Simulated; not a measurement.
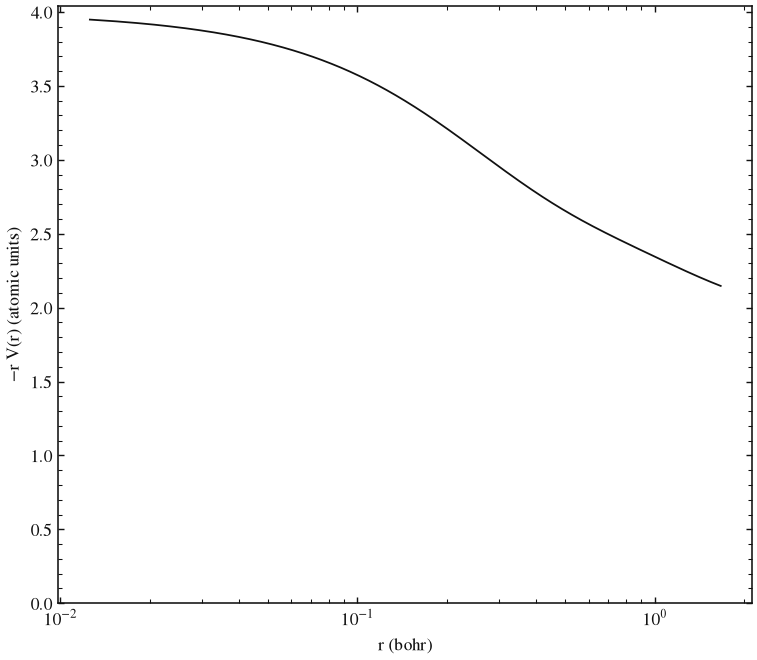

The beryllium ion Be²⁺; electrons: 1s2. Level of theory: non-relativistic Kohn-Sham, LDA (Slater exchange, Perdew-Wang correlation), spin-unpolarised, spherical densities, point nucleus. Computed with the in-house radial solver.

The plot shows the screened charge −r V(r) of the Kohn-Sham potential.

**What does the plot show?**

Close to the nucleus it reaches 3.95, near the nuclear charge 4. It falls through 3, midway between the nuclear and the ionic charge, at r = 0.28 bohr, and stands at 2.15 at the end of the plot (r = 1.7 bohr); the net charge is +2. The exact potential would level off one unit above the net charge.

The run behind this took 0.02 s (wall time) on one thread (processor not recorded).
